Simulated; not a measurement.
**H2O (triplet): correlated methods under varied settings at distance H1–H2 along a hydrogen transfer = 0.910 Å**

Aim: run H2O (triplet) at one geometry under a spread of methods and options, and see what each costs and gives.

The runs use an electronic-structure code, Gaussian basis; the settings change from run to run.

7 further runs of the same task are left out: 1 for a mislabelled method, 6 that didn't finish.

## 1. The system

The geometry derives from fragments relaxed apart (PBE0/def2-TZVP) and kept rigid, so it is no stationary point. A hydrogen atom is moved between rigid fragments.

3 atoms, charge 0, spin multiplicity 3.

Atoms are counted from 1 here; the program's logs count them from 0.

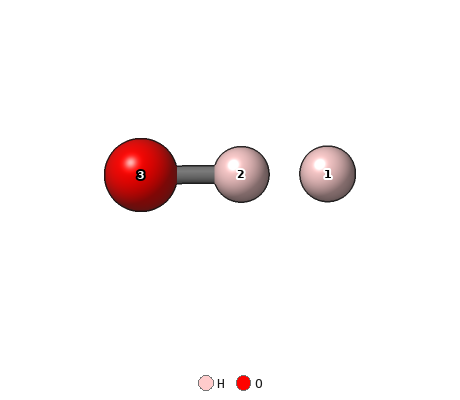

The geometry (hydrogen pink, oxygen red); atoms are numbered from 1 in the order of the file.

## 2. BCCD(T) on ROHF/STO-3G

in.yaml

```yaml
crystal:
  periodic: [false, false, false]
  atoms:
    - {symbol: H, position_ang: [0.000000, 0.000000, -0.958667]}
    - {symbol: H, position_ang: [0.000000, 0.000000, -0.048667]}
    - {symbol: O, position_ang: [0.000000, 0.000000, 1.007333]}
basis:
  gaussian: {orbitals: STO-3G}
magnetization: {spin_polarized: false, initial_magnetization: 2}
hamiltonian: {pseudopotentials: {relativity: none}}
correlation: {method: bccd_t, electrons: all}
accuracy: high
```

Started as:

```console
> dft run in.yaml --threads 1 --pin off --events-out ev --progress --plain --max-ram 2393MiB
```

Standard output:

```text
Functional definition: HF
  name "HF"
  cite "Fock, Z. Phys. 61, 126 (1930) doi:10.1007/BF01340294"
  parent pbe
  exchange = exact_x
  correlation = 0
92 factors; integrals over basis functions are off by at most 4.4e-8 eV
mean field evaluation 1: about -2035.3920 eV, gradient 7.3e0 eV
mean field evaluation 2: about -2035.4231 eV, gradient 7.4e0 eV
mean field evaluation 4: about -2035.7606 eV, gradient 5.5e-1 eV
mean field evaluation 8: about -2035.7741 eV, gradient 2.2e-3 eV
mean field evaluation 16: about -2035.3920 eV, gradient 7.3e0 eV
mean field evaluation 32: about -2034.6103 eV, gradient 2.1e-8 eV
mean field evaluation 64: about -2035.7606 eV, gradient 5.5e-1 eV
mean field evaluation 96: about -2026.5245 eV, gradient 1.7e-3 eV
mean field -2035.77408346 eV, -74.8133176699 hartree, gradient 1.1e-8 eV, S^2 2.000000; 6 other end points of the search recorded, 0 dependent functions left out
determinant -2035.77408346 eV, -74.8133176699 hartree, with singles and doubles -2036.89917965 eV, -74.8546641924 hartree
determinant -2034.61025555 eV, -74.7705477829 hartree, with singles and doubles -2035.23806476 eV, -74.7936193459 hartree
reference -2035.77408346 eV, -74.8133176699 hartree; 6, 4 occupied and 1, 3 virtual orbitals, 92 factors
second order -0.55620606 eV of doubles, -0.21673200 eV of singles
cycle   1  -1.12918803 eV  change   -4.1e-3 eV  update   3.9e-3
cycle   2  -1.12706982 eV  change    2.1e-3 eV  update   1.7e-3
cycle   3  -1.12513644 eV  change    1.9e-3 eV  update   4.7e-4
cycle   4  -1.12483959 eV  change    3.0e-4 eV  update   1.0e-4
cycle   5  -1.12484353 eV  change   -3.9e-6 eV  update   5.0e-5
cycle   6  -1.12488486 eV  change   -4.1e-5 eV  update   1.3e-5
cycle   7  -1.12488990 eV  change   -5.0e-6 eV  update   2.4e-6
cycle   8  -1.12488958 eV  change    3.2e-7 eV  update   6.6e-7
cycle   9  -1.12488968 eV  change   -1.1e-7 eV  update   1.9e-7
cycle  10  -1.12488969 eV  change   -6.1e-9 eV  update   5.4e-8
cycle  11  -1.12488972 eV  change   -2.7e-8 eV  update   8.7e-9
cycle  12  -1.12488973 eV  change   -1.4e-8 eV  update   1.5e-8
cycle  13  -1.12488975 eV  change   -1.6e-8 eV  update   5.6e-9
cycle  14  -1.12488975 eV  change   -3.2e-9 eV  update   1.1e-9
cycle  15  -1.12488975 eV  change  -1.6e-10 eV  update  1.7e-10
perturbative correction -0.00178842 eV, -0.0000657233 hartree
Total energy: -2036.90076163 eV, -74.8547223290 hartree
```

It took 0.27 s on 1 thread of Arm Neoverse N1, shared host.

From the report: correlation -1.1267 eV; largest double amplitude 0.12.

## 3. CASSCF(2,7)/6-31G*

in.yaml

```yaml
crystal:
  periodic: [false, false, false]
  atoms:
    - {symbol: H, position_ang: [0.000000, 0.000000, -0.958667]}
    - {symbol: H, position_ang: [0.000000, 0.000000, -0.048667]}
    - {symbol: O, position_ang: [0.000000, 0.000000, 1.007333]}
basis:
  gaussian: {orbitals: "6-31G*"}
magnetization: {spin_polarized: false, initial_magnetization: 2}
correlation: {active_space: {window: {electrons: 2, orbitals: 7}}}
output: {forces: true}
```

The command is unchanged.

Standard output:

```text
Functional definition: HF
  name "HF"
  cite "Fock, Z. Phys. 61, 126 (1930) doi:10.1007/BF01340294"
  parent pbe
  exchange = exact_x
  correlation = 0
189 factors; integrals over basis functions are off by at most 6.5e-4 eV
mean field evaluation 1: about -2063.0759 eV, gradient 1.1e1 eV
mean field evaluation 2: about -2063.0765 eV, gradient 1.1e1 eV
mean field evaluation 4: about -2063.5214 eV, gradient 2.0e0 eV
mean field evaluation 8: about -2063.5401 eV, gradient 1.3e-1 eV
mean field evaluation 16: about -2061.6162 eV, gradient 3.0e-2 eV
mean field evaluation 32: about -2063.1329 eV, gradient 8.4e0 eV
mean field -2063.54057875 eV, -75.8337175511 hartree, gradient 7.3e-6 eV, S^2 2.000000; 5 other end points of the search recorded, 0 dependent functions left out
reference -2063.54057875 eV, -75.8337175511 hartree; 6, 4 occupied and 13, 15 virtual orbitals, 189 factors
state -2063.63501745 eV, -75.8371881091 hartree
the calculation of the forces begins
Total energy: -2063.63501745 eV, -75.8371881091 hartree
Atom 0 at     0.000000     0.000000    -0.958667 Å, force     0.000000    -0.000000    -1.971836 eV/Å
Atom 1 at     0.000000     0.000000    -0.048667 Å, force    -0.000000    -0.000000     1.470019 eV/Å
Atom 2 at     0.000000     0.000000     1.007333 Å, force    -0.000000     0.000000     0.501817 eV/Å
Dipole moment:    -0.000000     0.000000    -0.314307 e Å
```

Run time: 1.1 s. Hardware: 1 thread of Arm Neoverse N1, shared host.

From the report: 49 determinants; active occupations 1.00, 1.00, 0.00, 0.00, 0.00, 0.00, 0.00.

## 4. MP2 on UHF/aug-cc-pVDZ

in.yaml

```yaml
crystal:
  periodic: [false, false, false]
  atoms:
    - {symbol: H, position_ang: [0.000000, 0.000000, -0.958667]}
    - {symbol: H, position_ang: [0.000000, 0.000000, -0.048667]}
    - {symbol: O, position_ang: [0.000000, 0.000000, 1.007333]}
basis:
  gaussian: {orbitals: aug-cc-pVDZ, point_charges: [{charge: -1.00, position_ang: [4.818, 0.627, 0.141]}]}
magnetization: {spin_polarized: true, initial_magnetization: 2}
correlation: {method: mp2, electrons: outside_noble_gas}
scf: {lower_state_search: full}
```

The command is unchanged.

Standard output:

```text
Functional definition: HF
  name "HF"
  cite "Fock, Z. Phys. 61, 126 (1930) doi:10.1007/BF01340294"
  parent pbe
  exchange = exact_x
  correlation = 0
385 factors; integrals over basis functions are off by at most 1.1e-3 eV
mean field evaluation 1: about -2063.8351 eV, gradient 9.6e0 eV
mean field evaluation 2: about -2063.8355 eV, gradient 9.6e0 eV
mean field evaluation 4: about -2064.5606 eV, gradient 1.8e0 eV
mean field evaluation 8: about -2064.5950 eV, gradient 1.1e-2 eV
mean field evaluation 16: about -2064.4757 eV, gradient 5.1e0 eV
mean field evaluation 32: about -2064.5448 eV, gradient 3.1e-1 eV
mean field evaluation 64: about -2062.4096 eV, gradient 8.3e-1 eV
mean field evaluation 96: about -2064.5463 eV, gradient 1.9e-2 eV
mean field evaluation 128: about -2060.9138 eV, gradient 5.0e0 eV
mean field evaluation 160: about -2064.5950 eV, gradient 1.4e-2 eV
mean field -2064.59497265 eV, -75.8724658122 hartree, gradient 9.2e-8 eV, S^2 2.035218; 11 other end points of the search recorded, 0 dependent functions left out
1 core orbitals not correlated: weight in the atoms' cores, before any rotation towards them, 1.000 or more for the frozen orbitals, at most 0.000 for the correlated occupied ones
reference -2064.59497265 eV, -75.8724658122 hartree; 5, 3 occupied and 35, 37 virtual orbitals, 385 factors
second order -4.59047147 eV of doubles, -0.00000000 eV of singles
Total energy: -2069.18544412 eV, -76.0411625272 hartree
```

It took 0.99 s on 1 thread of Arm Neoverse N1, shared host.

From the report: ⟨S²⟩ of the determinant 2.035 (pure triplet: 2.00).

## 5. MP2 on ROHF/6-31G

in.yaml

```yaml
crystal:
  periodic: [false, false, false]
  atoms:
    - {symbol: H, position_ang: [0.000000, 0.000000, -0.958667]}
    - {symbol: H, position_ang: [0.000000, 0.000000, -0.048667]}
    - {symbol: O, position_ang: [0.000000, 0.000000, 1.007333]}
basis:
  gaussian: {orbitals: 6-31G, fitting: {mean_field: def2-universal-jkfit}}
magnetization: {spin_polarized: false, initial_magnetization: 2}
correlation: {method: mp2, electrons: all}
```

Launched as before.

Standard output:

```text
Functional definition: HF
  name "HF"
  cite "Fock, Z. Phys. 61, 126 (1930) doi:10.1007/BF01340294"
  parent pbe
  exchange = exact_x
  correlation = 0
113 factors; integrals over basis functions are off by at most 6.2e-2 eV
mean field evaluation 1: about -2062.7675 eV, gradient 1.0e1 eV
mean field evaluation 2: about -2063.1744 eV, gradient 3.7e0 eV
mean field evaluation 4: about -2063.2208 eV, gradient 3.2e-1 eV
mean field evaluation 8: about -2058.9338 eV, gradient 2.9e1 eV
mean field evaluation 16: about -2061.5320 eV, gradient 1.1e0 eV
mean field -2063.22329898 eV, -75.8220577345 hartree, gradient 3.2e-6 eV, S^2 2.000000; 5 other end points of the search recorded, 0 dependent functions left out
mean field evaluation 32: about -2063.5912 eV, gradient 6.7e-2 eV
reference -2063.22329898 eV, -75.8220577345 hartree; 6, 4 occupied and 7, 9 virtual orbitals, 113 factors
second order -2.65079650 eV of doubles, -0.17951723 eV of singles
Total energy: -2066.05361271 eV, -75.9260698455 hartree
```

Run time: 0.15 s. Hardware: 1 thread of Arm Neoverse N1, shared host.

## 6. BCCD/def2-TZVP

Changes to in.yaml since step 5:

```diff
@@ -7,4 +7,7 @@
 basis:
-  gaussian: {orbitals: 6-31G, fitting: {mean_field: def2-universal-jkfit}}
+  gaussian: {orbitals: def2-TZVP}
 magnetization: {spin_polarized: false, initial_magnetization: 2}
-correlation: {method: mp2, electrons: all}
+hamiltonian: {xc: {name: PBE}}
+correlation: {method: bccd, electrons: valence, diis_vectors: 2}
+scf: {lower_state_search: full}
+output: {forces: true}
```

Same command.

Standard output:

```text
Functional definition: PBE
  name "PBE"
  cite "Perdew, Burke & Ernzerhof, Phys. Rev. Lett. 77, 3865 (1996) doi:10.1103/PhysRevLett.77.3865"
  parent pbe
  parameter kappa = 0.804
  parameter beta = 0.06672455060314922
  exchange = pbe_x(kappa = kappa, mu = beta*pi^2/3)
  correlation = pbe_c(beta = beta)
302 factors; integrals over basis functions are off by at most 1.4e-3 eV
mean field evaluation 1: about -2071.5742 eV, gradient 2.3e1 eV
mean field evaluation 2: about -2071.5711 eV, gradient 2.3e1 eV
mean field evaluation 4: about -2071.9686 eV, gradient 1.5e1 eV
mean field evaluation 8: about -2072.5638 eV, gradient 6.6e0 eV
mean field evaluation 16: about -2072.6622 eV, gradient 5.6e-5 eV
mean field evaluation 32: about -2072.6622 eV, gradient 2.9e-4 eV
mean field evaluation 64: about -2072.5825 eV, gradient 6.1e0 eV
mean field -2072.66215616 eV, -76.1689293380 hartree, gradient 2.0e-6 eV, S^2 2.000000; 8 other end points of the search recorded, 0 dependent functions left out
mean field evaluation 96: about -2064.9469 eV, gradient 3.7e0 eV
1 core orbitals not correlated: weight in the atoms' cores, before any rotation towards them, 1.000 or more for the frozen orbitals, at most 0.000 for the correlated occupied ones
reference -2064.41542478 eV, -75.8658675497 hartree; 5, 3 occupied and 37, 39 virtual orbitals, 302 factors
second order -5.94593056 eV of doubles, -0.42241304 eV of singles
cycle   1  -6.49190006 eV  change   -1.2e-1 eV  update   4.1e-2
cycle   2  -6.60108283 eV  change   -1.1e-1 eV  update   1.4e-2
cycle   3  -6.62677278 eV  change   -2.6e-2 eV  update   5.3e-3
cycle   4  -6.62608484 eV  change    6.9e-4 eV  update   1.8e-3
cycle   5  -6.62688755 eV  change   -8.0e-4 eV  update   7.3e-4
cycle   6  -6.62638813 eV  change    5.0e-4 eV  update   3.2e-4
cycle   7  -6.62636597 eV  change    2.2e-5 eV  update   1.3e-4
cycle   8  -6.62630616 eV  change    6.0e-5 eV  update   5.2e-5
cycle   9  -6.62630733 eV  change   -1.2e-6 eV  update   2.2e-5
cycle  10  -6.62630351 eV  change    3.8e-6 eV  update   9.8e-6
cycle  11  -6.62630216 eV  change    1.3e-6 eV  update   5.2e-6
cycle  12  -6.62630105 eV  change    1.1e-6 eV  update   2.7e-6
cycle  13  -6.62630033 eV  change    7.2e-7 eV  update   1.4e-6
cycle  14  -6.62629986 eV  change    4.7e-7 eV  update   6.7e-7
cycle  15  -6.62629969 eV  change    1.7e-7 eV  update   3.1e-7
the calculation of the forces begins
Total energy: -2071.04172447 eV, -76.1093795719 hartree
Atom 0 at     0.000000     0.000000    -0.958667 Å, force    -0.000000    -0.000000    -1.776699 eV/Å
Atom 1 at     0.000000     0.000000    -0.048667 Å, force    -0.000000    -0.000000     0.295902 eV/Å
Atom 2 at     0.000000     0.000000     1.007333 Å, force     0.000000     0.000000     1.480797 eV/Å
Dipole moment:     0.000000    -0.000000    -0.290587 e Å
```

Run time: 6 s. Hardware: 1 thread of Arm Neoverse N1, shared host.

From the report: correlation -6.6263 eV; largest double amplitude 0.06.

## 7. CASCI(6,4)/6-31G

in.yaml

```yaml
crystal:
  periodic: [false, false, false]
  atoms:
    - {symbol: H, position_ang: [0.000000, 0.000000, -0.958667]}
    - {symbol: H, position_ang: [0.000000, 0.000000, -0.048667]}
    - {symbol: O, position_ang: [0.000000, 0.000000, 1.007333]}
basis:
  gaussian: {orbitals: 6-31G}
magnetization: {spin_polarized: false, initial_magnetization: 2}
correlation: {active_space: {window: {electrons: 6, orbitals: 4}, fixed_orbitals: true, states: [{multiplicity: 3, weights: [1, 1, 1, 1]}], root: 0}}
```

Launched as before.

Standard output:

```text
Functional definition: HF
  name "HF"
  cite "Fock, Z. Phys. 61, 126 (1930) doi:10.1007/BF01340294"
  parent pbe
  exchange = exact_x
  correlation = 0
210 factors; integrals over basis functions are off by at most 2.8e-8 eV
mean field evaluation 1: about -2062.7647 eV, gradient 1.1e1 eV
mean field evaluation 2: about -2062.7672 eV, gradient 1.1e1 eV
mean field evaluation 4: about -2063.2125 eV, gradient 1.9e0 eV
mean field evaluation 8: about -2063.2238 eV, gradient 4.0e-3 eV
mean field evaluation 16: about -2061.4285 eV, gradient 2.6e-2 eV
mean field evaluation 32: about -2061.5324 eV, gradient 1.1e0 eV
mean field -2063.22377661 eV, -75.8220752870 hartree, gradient 2.7e-6 eV, S^2 2.000000; 5 other end points of the search recorded, 0 dependent functions left out
reference -2063.22377661 eV, -75.8220752870 hartree; 6, 4 occupied and 7, 9 virtual orbitals, 210 factors
state -2063.22377661 eV, -75.8220752870 hartree
state -2063.13115179 eV, -75.8186713879 hartree
state -2058.93401072 eV, -75.6644292984 hartree
state -2057.18254314 eV, -75.6000640519 hartree
Total energy: -2063.22377661 eV, -75.8220752870 hartree
```

Wall time 0.12 s (1 thread of Arm Neoverse N1, shared host).

From the report: 4 determinants; active occupations (of the averaged states) 1.75, 1.50, 1.50, 1.25. With so small a space the active step adds no correlation: the energy is the mean field's.

## 8. NEVPT2(2,10)/6-31++G**

in.yaml

```yaml
crystal:
  periodic: [false, false, false]
  atoms:
    - {symbol: H, position_ang: [0.000000, 0.000000, -0.958667]}
    - {symbol: H, position_ang: [0.000000, 0.000000, -0.048667]}
    - {symbol: O, position_ang: [0.000000, 0.000000, 1.007333]}
basis:
  gaussian: {orbitals: "6-31++G**"}
magnetization: {spin_polarized: false, initial_magnetization: 2}
correlation: {method: sc_nevpt2, electrons: all, active_space: {window: {electrons: 2, orbitals: 10}}}
```

Same command.

Standard output:

```text
Functional definition: HF
  name "HF"
  cite "Fock, Z. Phys. 61, 126 (1930) doi:10.1007/BF01340294"
  parent pbe
  exchange = exact_x
  correlation = 0
279 factors; integrals over basis functions are off by at most 1.4e-3 eV
mean field evaluation 1: about -2063.3114 eV, gradient 1.1e1 eV
mean field evaluation 2: about -2063.3123 eV, gradient 1.1e1 eV
mean field evaluation 4: about -2063.8461 eV, gradient 2.3e0 eV
mean field evaluation 8: about -2063.8739 eV, gradient 1.5e-1 eV
mean field evaluation 16: about -2061.9602 eV, gradient 6.0e-2 eV
mean field evaluation 32: about -2062.5926 eV, gradient 2.7e0 eV
mean field -2063.87461544 eV, -75.8459931730 hartree, gradient 7.2e-6 eV, S^2 2.000000; 5 other end points of the search recorded, 0 dependent functions left out
reference -2063.87461544 eV, -75.8459931730 hartree; 6, 4 occupied and 25, 27 virtual orbitals, 279 factors
state -2063.97576641 eV, -75.8497104026 hartree
state -2063.97576641 eV, -75.8497104026 hartree; corrected -2068.36076031 eV, -76.0108559562 hartree
WARN: 4 active orbitals are nearly empty or full. The corrections depend on them more than the energy does, and are more stable in an active space without them
Total energy: -2068.36076031 eV, -76.0108559562 hartree
```

Run time: 9 s. Hardware: 1 thread of Arm Neoverse N1, shared host.

From the report: 50 determinants; active occupations 1.00, 1.00, 0.00, 0.00, 0.00, 0.00, 0.00, 0.00, 0.00, 0.00. The report marks this result as in doubt.

## 9. NEVPT2(2,10)/6-31++G**

Changes to in.yaml since step 8:

```diff
@@ -9,2 +9,3 @@
 magnetization: {spin_polarized: false, initial_magnetization: 2}
-correlation: {method: sc_nevpt2, electrons: all, active_space: {window: {electrons: 2, orbitals: 10}}}
+correlation: {method: sc_nevpt2, electrons: valence, active_space: {window: {electrons: 2, orbitals: 10}}}
+scf: {lower_state_search: off}
```

Same command.

Standard output:

```text
Functional definition: HF
  name "HF"
  cite "Fock, Z. Phys. 61, 126 (1930) doi:10.1007/BF01340294"
  parent pbe
  exchange = exact_x
  correlation = 0
these checks for a lower state are left out or cut short: stability, starts, cluster_reference, orbital_swaps, neighbouring_geometries, increment
279 factors; integrals over basis functions are off by at most 1.4e-3 eV
mean field evaluation 1: about -2063.3114 eV, gradient 1.1e1 eV
mean field evaluation 2: about -2063.3123 eV, gradient 1.1e1 eV
mean field evaluation 4: about -2063.8461 eV, gradient 2.3e0 eV
mean field evaluation 8: about -2063.8739 eV, gradient 1.5e-1 eV
mean field -2063.87461544 eV, -75.8459931730 hartree, gradient 7.2e-6 eV, S^2 2.000000; 0 other end points of the search recorded, 0 dependent functions left out
reference -2063.87461544 eV, -75.8459931730 hartree; 6, 4 occupied and 25, 27 virtual orbitals, 279 factors
state -2063.97576641 eV, -75.8497104026 hartree
state -2063.97576641 eV, -75.8497104026 hartree; corrected -2068.29095840 eV, -76.0082907833 hartree
WARN: 4 active orbitals are nearly empty or full. The corrections depend on them more than the energy does, and are more stable in an active space without them
Total energy: -2068.29095840 eV, -76.0082907833 hartree
Checks for a lower state left out: stability, starts, cluster_reference, orbital_swaps, neighbouring_geometries, increment
```

It took 3.7 s on 1 thread of Arm Neoverse N1, shared host.

From the report: 50 determinants; active occupations 1.00, 1.00, 0.00, 0.00, 0.00, 0.00, 0.00, 0.00, 0.00, 0.00. The report marks this result as in doubt.

## 10. All runs side by side

 † marks a result that the program doubts.

```tsv
level	correlated	functions	energy (eV)	time
BCCD(T) on ROHF/STO-3G	all	7	-2036.9008	0.27 s
CASSCF(2,7)/6-31G*		19	-2063.6350	1.1 s
MP2 on UHF/aug-cc-pVDZ (beside a point charge)	outside noble gas	41	-2069.1854	0.99 s
MP2 on ROHF/6-31G	all	13	-2066.0536	0.15 s
BCCD/def2-TZVP (on PBE orbitals)	valence	43	-2071.0417	6 s
CASCI(6,4)/6-31G (lowest root of an average)		13	-2063.2238	0.12 s
NEVPT2(2,10)/6-31++G** †	all	31	-2068.3608	9 s
NEVPT2(2,10)/6-31++G** †	valence	31	-2068.2910	3.7 s
```

## 11. What came out

| quantity | value |
| --- | --- |
| runs | 8 |
| quickest | CASCI(6,4)/6-31G (lowest root of an average), 0.12 s |
| slowest | NEVPT2(2,10)/6-31++G** †, 9 s |

In words: Total energies in different bases, with other cores or another treatment of relativity can't be set against each other. NEVPT2(2,10)/6-31++G** † took 75 times as long as CASCI(6,4)/6-31G (lowest root of an average); the jobs differ in more than the method.
